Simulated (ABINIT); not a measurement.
# Single-point calculation, with input and output: Ti

Ti (1 atom in the cell), computed with Kohn-Sham DFT of a periodic cell, PBEsol, JTH PAW PBE v2.0, no spin polarisation (ABINIT 10.8.3).

The structure derives from an entry of the Crystallography Open Database. The geometry was changed: uniaxial strain of -2 %.

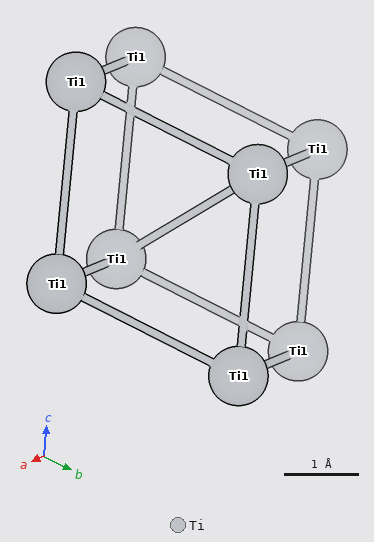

**Figure 1.** The structure (ball-and-stick view of the cell of the calculation, seen slightly off an axis; atoms are numbered from 1 in the order of the input). An atom can appear more than once, as a periodic image.

### The input
```
# Pseudopotentials
pp_dirpath "./"
pseudos "Ti.GGA_PBE-JTH.xml"

# Structure
acell 3*1.0
rprim
    -3.1010405705     3.1010405705     3.0390197591
     3.1010405705    -3.1010405705     3.0390197591
     3.1010405705     3.1010405705    -3.0390197591
ntypat 1
znucl 22
natom 1
typat 1
xred
     0.0000000000     0.0000000000     0.0000000000
chkprim 0
chksymtnons 0
tolsym 1.0e-6

# Plane-wave basis
ecut 408.170794 eV
pawecutdg 30.0
pawxcdev 0

# k points
kptopt 1
ngkpt 11 11 11
nshiftk 1
shiftk 0.0 0.0 0.0

# Exchange and correlation
ixc -116133

# Bands and occupations
nband 10
occopt 3
tsmear 0.00183747

# SCF cycle
nstep 100
tolvrs 1.0e-9

# Output
iomode 3
prtwf 0
prtden 0
prteig 0
prtebands 0
```

Run on 1 thread of Intel Xeon @ 2.90GHz (Ice Lake), 176 GiB of memory available, shared host.

Command:
```bash
abinit run.abi > log 2>&1
```

### Output
```
.Version 10.8.3 of ABINIT
 Symmetries : space group I4/m m m (#139); Bravais tI (body-center tetrag.)
================================================================================
 Values of the parameters that define the memory need of the present run
     intxc =       0    ionmov =       0      iscf =      17    lmnmax =      18
     lnmax =       6     mgfft =      20  mpssoang =       3    mqgrid =    3001
     natom =       1  nloc_mem =       2    nspden =       1   nspinor =       1
    nsppol =       1      nsym =      16    n1xccc =       1    ntypat =       1
    occopt =       3   xclevel =       2
       mpw =         338          nfft =        8000          nkpt =         126
 PAW method is used; the additional fine FFT grid is defined by:
   mgfftf=        30    nfftf =     27000
================================================================================
================================================================================

--------------------------------------------------------------------------------
------------- Echo of variables that govern the present computation ------------
--------------------------------------------------------------------------------
 -outvars: echo values of preprocessed input variables --------
            acell      1.0000000000E+00  1.0000000000E+00  1.0000000000E+00 Bohr
              amu      4.78800000E+01
          chkprim           0
      chksymtnons           0
             ecut      1.50000000E+01 Hartree
                       outvar_i_n : Printing only first  50 k-points.
              ixc     -116133
                       outvar_i_n : Printing only first  50 k-points.
         kptrlatt       11    0    0      0   11    0      0    0   11
          kptrlen      5.86915165E+01
            natom           1
            nband          10
            ngfft          20      20      20
          ngfftdg          30      30      30
             nkpt         126
            nstep         100
             nsym          16
           ntypat           1
                       prtocc : prtvol=0, do not print more k-points.
           occopt           3
        pawecutdg      3.00000000E+01 Hartree
         pawxcdev           0
           prtden           0
        prtebands           0
           prteig           0
            prtwf           0
            rprim     -3.1010405705E+00  3.1010405705E+00  3.0390197591E+00
                       3.1010405705E+00 -3.1010405705E+00  3.0390197591E+00
                       3.1010405705E+00  3.1010405705E+00 -3.0390197591E+00
          spgroup         139
           tolsym      1.00000000E-06
           tolvrs      1.00000000E-09
           tsmear      1.83747000E-03 Hartree
            typat      1
           useylm           1
                       outvars : Printing only first  50 k-points.
            znucl       22.00000

================================================================================

 chkinp: Checking input parameters for consistency.

================================================================================
== DATASET  1 ==================================================================

--- !DatasetInfo
iteration_state: {dtset: 1, }
dimensions: {natom: 1, nkpt: 126, mband: 10, nsppol: 1, nspinor: 1, nspden: 1, mpw: 338, }
cutoff_energies: {ecut:  15.0, pawecutdg:  30.0, }
electrons: {nelect:   1.20000000E+01, charge:   0.00000000E+00, occopt:   3.00000000E+00, tsmear:   1.83747000E-03, }
meta: {optdriver: 0, ionmov: 0, optcell: 0, iscf: 17, paral_kgb: 0, }
...

 Real(R)+Recip(G) space primitive vectors, cartesian coordinates (Bohr,Bohr^-1):
 R(1)= -3.1010406  3.1010406  3.0390198  G(1)=  0.0000000  0.1612362  0.1645267
 R(2)=  3.1010406 -3.1010406  3.0390198  G(2)=  0.1612362  0.0000000  0.1645267
 R(3)=  3.1010406  3.1010406 -3.0390198  G(3)=  0.1612362  0.1612362  0.0000000
 Unit cell volume ucvol=  1.1689836E+02 bohr^3
 Angles (23,13,12)=  1.08930174E+02  1.08930174E+02  1.10558818E+02 degrees

 Coarse grid specifications (used for wave-functions):

 getcut: wavevector=  0.0000  0.0000  0.0000  ngfft=  20  20  20
         ecut(hartree)=     15.000   => boxcut(ratio)=   2.15291

 Fine grid specifications (used for densities):

 getcut: wavevector=  0.0000  0.0000  0.0000  ngfft=  30  30  30
         ecut(hartree)=     30.000   => boxcut(ratio)=   2.28082

 getcut : COMMENT -
  Note that boxcut > 2.2 ; recall that boxcut=Gcut(box)/Gcut(sphere) = 2
  is sufficient for exact treatment of convolution.
  Such a large boxcut is a waste : you could raise ecut
  e.g. ecut=   39.016161 Hartrees makes boxcut=2

--- Pseudopotential description ------------------------------------------------
- pspini: atom type   1  psp file is ./Ti.GGA_PBE-JTH.xml
 Pseudopotential format is: paw10
 basis_size (lnmax)=  6 (lmn_size= 18), orbitals=   0   0   1   1   2   2
 Spheres core radius: rc_sph= 2.30802695
 Shapefunction is BESSEL type: shapef(r,l)=aa(1,l)*jl(q(1,l)*r)+aa(2,l)*jl(q(2,l)*r)
 Radius for shape functions =  2.01037111
 Compensation charge density is not taken into account in XC energy/potential

   3.05946380E+02                                ecore*ucvol(ha*bohr**3)
--------------------------------------------------------------------------------

================================================================================

--- !BeginCycle
iteration_state: {dtset: 1, }
solver: {iscf: 17, nstep: 100, nline: 4, wfoptalg: 10, }
tolerances: {tolvrs: 1.00E-09, }
...

     iter   Etot(hartree)      deltaE(h)  residm     nres2
 ETOT  1  -57.824862351379    -5.782E+01 8.334E+00 6.434E+00
 ETOT  2  -58.592430404284    -7.676E-01 1.493E-01 1.114E+00
 ETOT  3  -58.589195413958     3.235E-03 9.013E-02 2.061E-01
 ETOT  4  -58.588825094507     3.703E-04 2.310E-02 6.701E-03
 ETOT  5  -58.588855847070    -3.075E-05 3.825E-03 4.827E-05
 ETOT  6  -58.588856307499    -4.604E-07 6.890E-04 1.448E-05
 ETOT  7  -58.588856298089     9.411E-09 3.196E-04 9.518E-08
 ETOT  8  -58.588856298955    -8.669E-10 1.888E-04 4.269E-08
 ETOT  9  -58.588856298812     1.437E-10 1.933E-04 2.284E-10

 At SCF step    9       nres2   =  2.28E-10 < tolvrs=  1.00E-09 =>converged.

 Cartesian components of stress tensor (hartree/bohr^3)
  sigma(1 1)=  1.44263648E-04  sigma(3 2)=  0.00000000E+00
  sigma(2 2)=  1.44263648E-04  sigma(3 1)=  0.00000000E+00
  sigma(3 3)=  1.88246155E-04  sigma(2 1)=  0.00000000E+00

--- !ResultsGS
iteration_state: {dtset: 1, }
comment   : Summary of ground state results
lattice_vectors:
- [ -3.1010406,   3.1010406,   3.0390198, ]
- [  3.1010406,  -3.1010406,   3.0390198, ]
- [  3.1010406,   3.1010406,  -3.0390198, ]
lattice_lengths: [   5.33559,    5.33559,    5.33559, ]
lattice_angles: [108.930, 108.930, 110.559, ] # degrees, (23, 13, 12)
lattice_volume:   1.1689836E+02
convergence: {deltae:  1.437E-10, res2:  2.284E-10, residm:  1.933E-04, diffor: null, }
etotal    :  -5.85888563E+01
entropy   :   0.00000000E+00
fermie    :   2.70021918E-01
cartesian_stress_tensor: # hartree/bohr^3
- [  1.44263648E-04,   0.00000000E+00,   0.00000000E+00, ]
- [  0.00000000E+00,   1.44263648E-04,   0.00000000E+00, ]
- [  0.00000000E+00,   0.00000000E+00,   1.88246155E-04, ]
pressure_GPa:  -4.6757E+00
xred      :
- [  0.0000E+00,   0.0000E+00,   0.0000E+00, Ti]
cartesian_forces: # hartree/bohr
- [ -0.00000000E+00,  -0.00000000E+00,  -0.00000000E+00, ]
force_length_stats: {min:   0.00000000E+00, max:   0.00000000E+00, mean:   0.00000000E+00, }
...

 Integrated electronic density in atomic spheres:
 ------------------------------------------------
 Atom  Sphere_radius  Integrated_density
    1        2.30803         10.17431628

================================================================================

 ----iterations are completed or convergence reached----

 Mean square residual over all n,k,spin=   25.119E-08; max=  19.333E-05
 reduced coordinates (array xred) for    1 atoms
       0.000000000000      0.000000000000      0.000000000000
 rms dE/dt=  0.0000E+00; max dE/dt=  0.0000E+00; dE/dt below (all hartree)
    1       0.000000000000      0.000000000000      0.000000000000

 cartesian coordinates (angstrom) at end:
    1      0.00000000000000     0.00000000000000     0.00000000000000

 cartesian forces (hartree/bohr) at end:
    1     -0.00000000000000    -0.00000000000000    -0.00000000000000
 frms,max,avg= 0.0000000E+00 0.0000000E+00   0.000E+00  0.000E+00  0.000E+00 h/b

 cartesian forces (eV/Angstrom) at end:
    1     -0.00000000000000    -0.00000000000000    -0.00000000000000
 frms,max,avg= 0.0000000E+00 0.0000000E+00   0.000E+00  0.000E+00  0.000E+00 e/A
 length scales=  1.000000000000  1.000000000000  1.000000000000 bohr
              =  0.529177210544  0.529177210544  0.529177210544 angstroms
 Fermi (or HOMO) energy (hartree) =   0.27002   Average Vxc (hartree)=  -0.40957
 Eigenvalues (hartree) for nkpt= 126  k points:
 kpt#   1, nband= 10, wtk=  0.00075, kpt=  0.0000  0.0000  0.0000 (reduced coord)
  -1.79680   -0.91347   -0.91326   -0.91326    0.05150    0.30327    0.30858    0.30858
   0.36896    0.37543
      occupation numbers for kpt#   1
   2.00000    2.00000    2.00000    2.00000    2.00000    0.00000    0.00000    0.00000
   0.00000    0.00000
 prteigrs : prtvol=0 or 1, do not print more k-points.

--- !EnergyTerms
iteration_state     : {dtset: 1, }
comment             : Components of total free energy in Hartree
kinetic             :  7.73518245660031E+00
hartree             :  1.14634549310622E+01
xc                  : -3.20529702947306E+00
Ewald energy        : -4.25330010329778E+01
psp_core            :  2.61719997365028E+00
local_psp           : -3.44948240817972E+01
PAW spherical_terms : -1.70820826655978E-01
internal            : -5.85881056095912E+01
'-kT*entropy'       : -7.52368686302593E-04
total_energy        : -5.85888579782775E+01
total_energy_eV     : -1.59428404415784E+03
...

--- !EnergyTermsDC
iteration_state     : {dtset: 1, }
comment             : '"Double-counting" decomposition of free energy'
band_energy         : -8.25505374813971E+00
Ewald energy        : -4.25330010329778E+01
psp_core            :  2.61719997365028E+00
xc_dc               : -1.10690852631005E+01
PAW spherical_terms :  6.51836140442220E-01
internal            : -5.85881039301254E+01
'-kT*entropy'       : -7.52368686302593E-04
total_energy_dc     : -5.85888562988117E+01
total_energy_dc_eV  : -1.59428399845724E+03
...

--- !EnergyTermsWithPAWCore
iteration_state     : {dtset: 1, }
comment             : 'Components of total free energy, including PAW core contributions'
Total energy        : -8.52859493359271E+02
Total energy DC     : -8.52859491679805E+02
Total energy (eV)   : -2.32074890873508E+04
Total energy DC (eV): -2.32074890416502E+04
...

 Cartesian components of stress tensor (hartree/bohr^3)
  sigma(1 1)=  1.44263648E-04  sigma(3 2)=  0.00000000E+00
  sigma(2 2)=  1.44263648E-04  sigma(3 1)=  0.00000000E+00
  sigma(3 3)=  1.88246155E-04  sigma(2 1)=  0.00000000E+00

-Cartesian components of stress tensor (GPa)         [Pressure= -4.6757E+00 GPa]
- sigma(1 1)=  4.24438306E+00  sigma(3 2)=  0.00000000E+00
- sigma(2 2)=  4.24438306E+00  sigma(3 1)=  0.00000000E+00
- sigma(3 3)=  5.53839310E+00  sigma(2 1)=  0.00000000E+00

== END DATASET(S) ==============================================================
================================================================================

 -outvars: echo values of variables after computation  --------
            acell      1.0000000000E+00  1.0000000000E+00  1.0000000000E+00 Bohr
           etotal     -5.8588856299E+01
            fcart     -0.0000000000E+00 -0.0000000000E+00 -0.0000000000E+00
            rprim     -3.1010405705E+00  3.1010405705E+00  3.0390197591E+00
                       3.1010405705E+00 -3.1010405705E+00  3.0390197591E+00
                       3.1010405705E+00  3.1010405705E+00 -3.0390197591E+00
           strten      1.4426364813E-04  1.4426364813E-04  1.8824615518E-04
                       0.0000000000E+00  0.0000000000E+00  0.0000000000E+00
 Calculation completed.
```

### Results in brief

- outcome: converged
- space group (tolerance 0.01 Å): I4/mmm (139)
- electrons treated: 12
- free energy: −1594.2840 eV
- Fermi energy: 7.348 eV
- gap on the k-point mesh: none (metallic)
- pressure: −4.68 GPa
- largest force (length of the vector): under 0.001 eV/Å
- wall time: 20 s
- peak memory: 0.1 GiB
